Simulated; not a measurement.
# Charge state 0 of V_B-H3 in BP (F-43m), part 2 of 2

Aim: the structure, spin and electronic states of V_B-H3 in BP (F-43m) with charge 0. The model is a cell of 64 host atoms with 1 B taken out and 3 H put in.

Plane-wave PAW DFT, r2SCAN; relaxation and single points of a defect supercell.

So far. Step 2 (Relaxation, r2SCAN): Neighbours of the added atoms: H64: P8 1.39, H65 1.54, H66 1.54 Å; H65: P31 1.39, H64 1.54, H66 1.54 Å; H66: P46 1.39, H64 1.54, H65 1.54 Å.

### Step 3. Single point

Level of this step: plane-wave PAW DFT, r2SCAN; single point of a neutral defect supercell on the structure relaxed with r2SCAN.

Defect states can disperse in a cell of this size, so the energy is taken again at a 2×2×2 shifted mesh, on the relaxed structure. This run also reports how far each state near the gap is spread.

The sampling is now a 2×2×2 shifted mesh.

q0.point/input.yaml reads:

```yaml
crystal:
  checkpoint: "../q0.relax_smeared.run"
  host: checkpoint
basis:
  ecutwfc: 500
  xc_grid: 2
hamiltonian:
  xc: r2scan
kpoints:
  mp_grid: { grid: [2, 2, 2], shift: [0.5, 0.5, 0.5] }
scf:
  occupations: { method: fermi_dirac, width: 0.01 }
  max_iter: 100
output:
  forces: true
  eigenvalues: true
  charged_corrections:
    epsilon: 9.31
    static_epsilon: 9.42
    defect_position: [0.5, 0.5, 0.5]
  eigenstates: { localisation: true }
  populations: true
  band_densities: [{ bands: [v1, v1] }, { bands: [c1, c1] }]
  write_density: true
  write_potential: true
  volumetric_format: npy
  elf: true
checkpoint:
  read: "../q0.relax_smeared.run"
  write: "../q0.point.run"
  compress: false
  write_wavefunctions: false
  write_every: 100000
```

Started as:

```
dft run input.yaml --threads 4 --pin off --max-ram 9420MiB --backend cpu --events-out ev --progress --plain --runs-dir out
```

Numbers of over 12 decimals in the logs are rounded to 6 here.

Output:

```text
[...]
crystal.checkpoint: the structure is that of <dir>, a `relax` run, at its step 8: its result, under r2scan at a charge of 0 e; 66 atoms read, 0 with a starting moment; crystal.structure_sha256 for this input is
[...]
Crystal: 66 atoms, lattice volume = 746.904 Å³
Basis set: ecut = 500 eV, 18949 PW (Γ), exchange–correlation on 144×144×144 points (8 copies of the dense FFT grid, shifted against one another)
Bands: 194, of which v1, the nominal top of the filled ones, is band 128 counted from 1 (127 counted from 0)
Symmetry: 1 space group operations
[...]
k-points: 4 of 8 (time reversal used)
[...]
SCF iter   6: F=-29222.047943 eV  HF=-29222.047943 eV  |F-HF|=8.04e-9  |Δ(HF+E_count)|=   5.36e-7  Δρ=2.10e-6  dr2=3.83e-8  dr2_τ=3.73e-9  ethr=3.91e-11  ⟨swp⟩=14.0  Hψ=5950  notcnv=0
SCF 1 converged in 6 iterations: F = -29222.047943 eV  dr2 = 3.83e-8
[...]
SCF converged after 6 iterations
Free energy (F): -29222.047943 eV
[...]
Internal energy: -29222.047943 eV  (E = F + TS)
E sigma→0 (E₀):  -29222.047943 eV
Fermi energy:    10.113227 eV
[...]
--- Forces (eV/Å), atoms counted from 1 ---
  atom   1  B     -0.00298683     0.00317973     0.00306031
  atom   2  B      0.00260215     0.00400097    -0.01069367
  [... 5 atoms left out ...]
  atom   8  P     -0.06612695     0.13189296     0.06644674
  [... 22 atoms left out ...]
  atom  31  P     -0.06716247     0.06724658     0.13300933
  [... 14 atoms left out ...]
  atom  46  P     -0.13356254     0.06748078     0.06720850
  [... 3 atoms left out ...]
  atom  50  B     -0.02883237     0.03095511     0.03040349
  atom  51  B     -0.03071449     0.02997957     0.02899915
  [... 1 atom left out ...]
  atom  53  P     -0.11587085     0.11568578     0.11573805
  [... 5 atoms left out ...]
  atom  59  B     -0.02912776     0.03080306     0.02965166
  [... 4 atoms left out ...]
  atom  64  H      0.18067942     0.13934222    -0.18040681
  atom  65  H      0.18010557    -0.18033650     0.13941846
  atom  66  H     -0.13957332    -0.17990063    -0.17990180
  max |Σ_I F_I| component: 2.97e-3 eV/Å
--- Band table (eV) ---
[...]
[... further k-points left out ...]
--- Löwdin populations: 66 sites ---
  site symbol       q [e]
     0      B      3.6865
     1      B      3.6878
  [... 5 atoms left out ...]
     7      P      4.2856
  [... 22 atoms left out ...]
    30      P      4.2861
  [... 14 atoms left out ...]
    45      P      4.2863
  [... 3 atoms left out ...]
    49      B      3.6837
    50      B      3.6837
  [... 1 atom left out ...]
    52      P      4.6443
  [... 5 atoms left out ...]
    58      B      3.6837
  [... 4 atoms left out ...]
    63      H      1.0145
    64      H      1.0145
    65      H      1.0145
  spilling = 0.008567 (of n_electrons = 256.000000)
--- Band densities, each state counted as filled ---
  window                                       electrons  max residual (eV)  cut levels
  bands: [v1, v1]                               2.000000             3.0e-9           0
  bands: [c1, c1]                               2.000000             2.7e-4           0
```

The job ended after 69 s (4 threads of Arm Neoverse V1, shared host; peak memory 3.6 GiB).

Under r2SCAN at a 2×2×2 shifted mesh the largest force component on this structure is 0.18 eV/Å, so it isn't at rest in these settings.

States next to the filling edge at the first k-point, on the run's own zero (eigenstates.tsv). The participation number counts the atoms that a state is spread over, of 66; bands count from 0.

| spin | band | energy (eV) | occupation | participation | largest share on | share |
| --- | --- | --- | --- | --- | --- | --- |
| both | 122 | 7.749 | 2.00 | 47.4 | B1 | 0.05 |
| both | 123 | 7.893 | 2.00 | 55.3 | B26 | 0.02 |
| both | 124 | 7.951 | 2.00 | 57.4 | P56 | 0.03 |
| both | 125 | 8.411 | 2.00 | 50.8 | P53 | 0.06 |
| both | 126 | 8.686 | 2.00 | 63.2 | B50 | 0.02 |
| both | 127 | 9.297 | 2.00 | 14.1 | P53 | 0.23 |
| both | 128 | 10.930 | 0.00 | 60.7 | P8 | 0.03 |
| both | 129 | 11.092 | 0.00 | 62.1 | B2 | 0.02 |
| both | 130 | 11.105 | 0.00 | 60.9 | B4 | 0.02 |
| both | 131 | 11.511 | 0.00 | 63.6 | P13 | 0.02 |
| both | 132 | 11.556 | 0.00 | 64.2 | P60 | 0.02 |

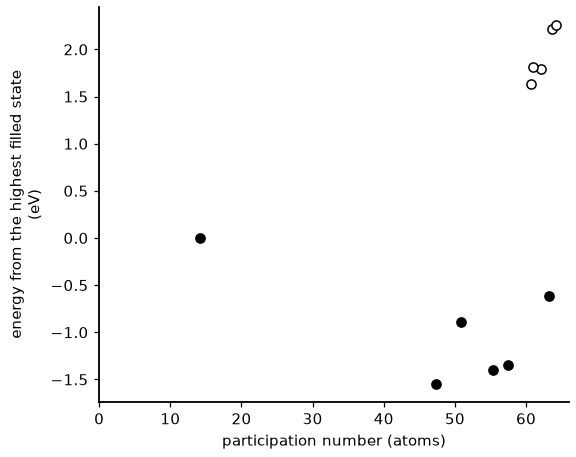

States next to the filling edge at the first k-point: energy against spread. Filled marks are occupied, open marks empty.

Under r2SCAN at the first k-point of a 2×2×2 shifted mesh, the highest filled state is spread over 14 of 66 atoms, and the lowest empty one, 1.63 eV above it, is spread over 61 of 66 atoms.

Valence electrons by atom (Löwdin), nearest atoms first, with the excess over far atoms of the same element, which can also hold differences between inequivalent host sites (the log counts sites from 0):

| atom | distance from the centre (Å) | electrons | excess |
| --- | --- | --- | --- |
| H66 | 0.89 | 1.015 | - |
| H65 | 0.89 | 1.015 | - |
| H64 | 0.89 | 1.014 | - |
| P53 | 2.03 | 4.644 | 0.406 |
| P46 | 2.18 | 4.286 | 0.048 |
| P31 | 2.18 | 4.286 | 0.048 |
| P8 | 2.19 | 4.286 | 0.047 |
| B59 | 3.21 | 3.684 | -0.008 |

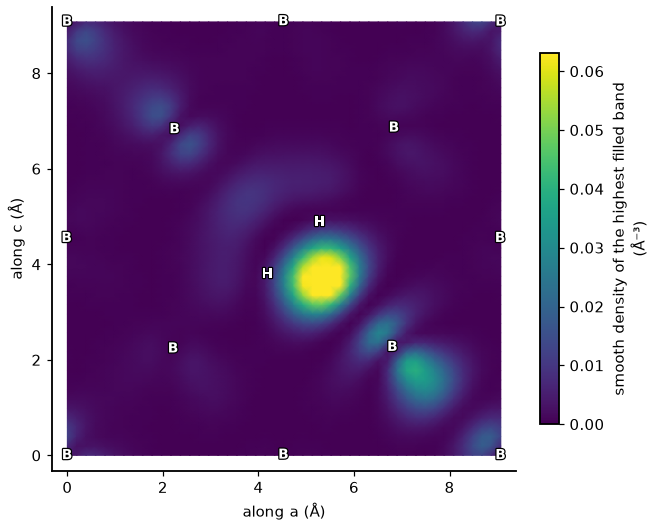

Smooth density of the highest filled band in the ac plane at fractional y = 0.500, through the centre, with atoms of B and H within 0.45 Å of it.

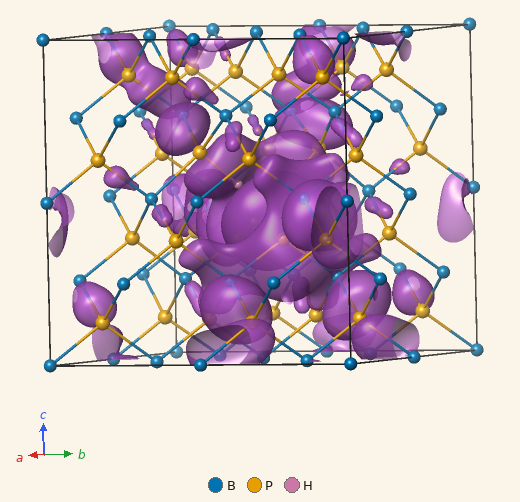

Surface of smooth density of the highest filled band = 0.0047 Å⁻³, which holds about 70 % of the integral of its size. Bonds to atoms that aren't drawn are left out.

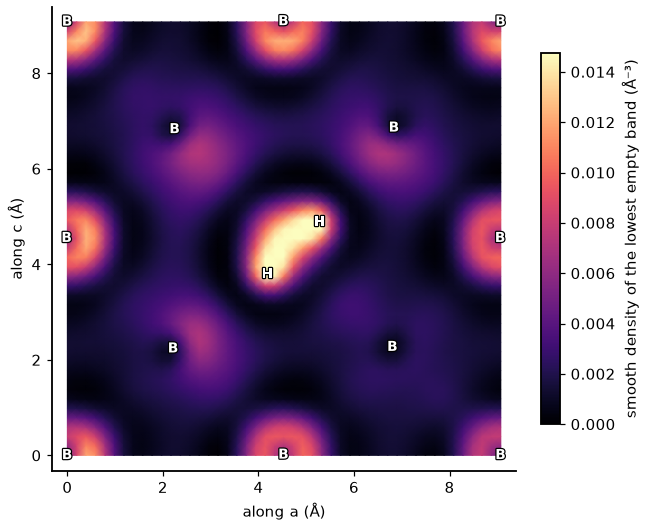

Smooth density of the lowest empty band in the ac plane at fractional y = 0.500, through the centre, with atoms of B and H within 0.45 Å of it.

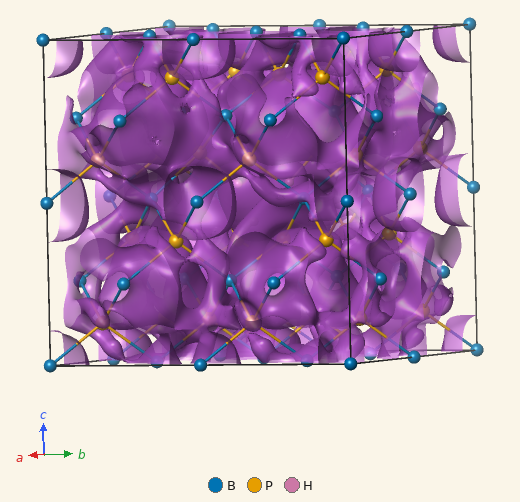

Surface of smooth density of the lowest empty band = 0.0021 Å⁻³, which holds about 70 % of the integral of its size. Bonds to atoms that aren't drawn are left out.

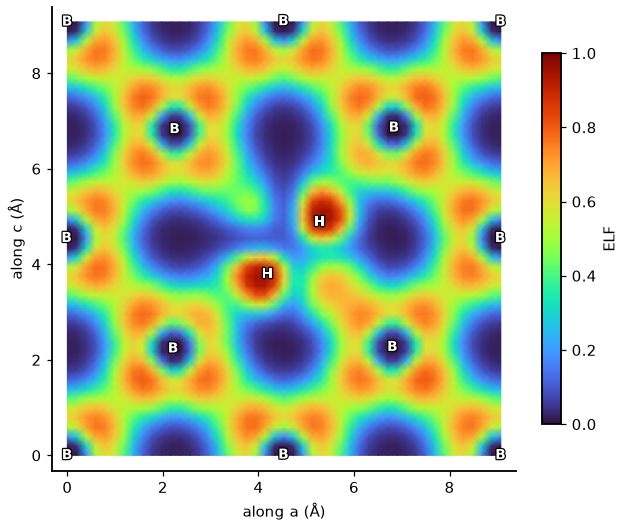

ELF in the ac plane at fractional y = 0.500, through the centre, with atoms of B and H within 0.45 Å of it. It is the smooth field of the valence electrons, not physical close to the nuclei.

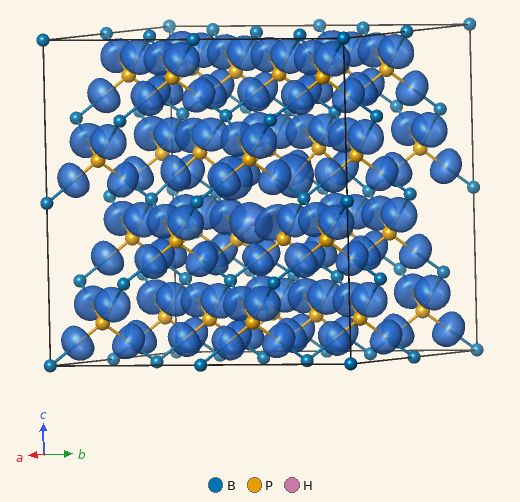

Surface of ELF = 0.85. Bonds to atoms that aren't drawn are left out.

### Step 4. What came out

| Property | Result |
| --- | --- |
| charge | 0 |
| total moment | none, the run has no spin polarisation |
| energy gained in the first finished relaxation of this state as set up | 5.13 eV, from the start as set up |
| largest displacement from the places given at the start | 0.45 Å |
| atoms nearest to the centre | H 0.89, H 0.89, H 0.89, P 2.03, P 2.18, P 2.18, P 2.19 Å |
| highest filled state at the first k-point | spread over 14 of 66 atoms |
| lowest empty state at the first k-point | 1.63 eV above it, spread over 61 of 66 atoms |

**Reading.** At charge 0 the cell relaxes by 5.13 eV from its start (a figure that depends in part on that start) in its first finished relaxation; after the last one (r2SCAN) atoms stand up to 0.45 Å from the places given at the start; at the first k-point the highest filled state is spread over 14 of 66 atoms and the lowest empty one lies 1.63 eV above it. place-levels (r2SCAN) holds charge 0 at 0 μB (lowest) and 2 μB (1.59 eV over the lowest). The energy fell by 5.129 eV from the randomly displaced start; against the sites as typed, H66 ends farthest off, by 0.45 Å, once the mean shift is taken out. Limits: r2SCAN makes the gap too small and tends to spread out bound carriers; force components of up to 0.18 eV/Å remain in a run at the final settings.

[Logs are printed without paths, hosts, clocks, repeated set-up lines and the standing remarks that a program may print on its own settings, such as how far it seeks lower states.]

[Hosts, paths, dates, database ids (printed as entryN), source tags and the programs' standing remarks are cut or masked in the printed files.]

[A defect's name tells the site on which it was built; relaxed atoms can leave that site.]

[For some hosts the program warned that the k-mesh of the response run may be too coarse for force constants and the static dielectric constant; such warnings are not shown here.]
